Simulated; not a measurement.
# CrAu₄: one map for each spin

CrAu₄ in the tetragonal space group I4/m, a = 6.486 Å and c = 4.076 Å. Its bands are unfolded onto a lattice whose cell is five times smaller. The run ends with a net moment of 4.0 μB a cell. Calculated with the r²SCAN functional (a plane-wave cutoff of 500 eV and 10 × 10 × 10 k-points). Zero is the Fermi level.

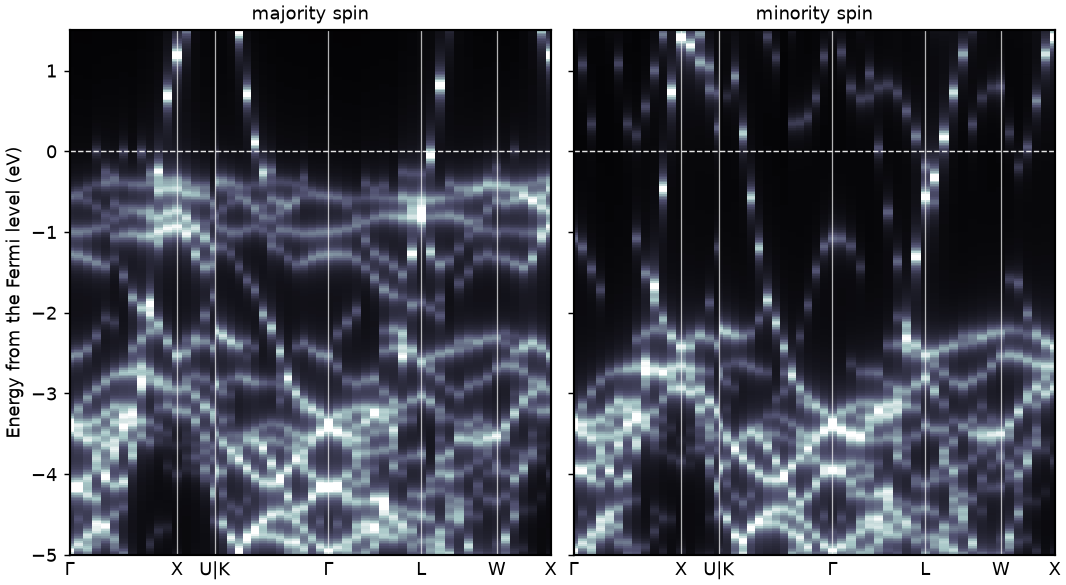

Both spins have states at or near the Fermi level along this path. The state was reached from one start with parallel moments; other magnetic orders weren't compared here. r²SCAN tends to exaggerate moments in metals, and gives one to some in which none is measured. For this picture levels are drawn 120 meV wide (full width at half height); bright means much weight. Whether CrAu₄ takes this structure at room conditions isn't tested here. Spin–orbit coupling is left out; it splits the Au 5d level in two, over 1 eV apart.

The run (SCF, states at listed k-points, bands and DOS, r2SCAN, spin-polarised, CrAu4, 5 atoms, k-mesh 10×10×10, cutoff 500 eV, dense mesh 14×14×14) took 93 s on 4 threads of Intel Xeon Platinum 8488C (Sapphire Rapids), shared host.
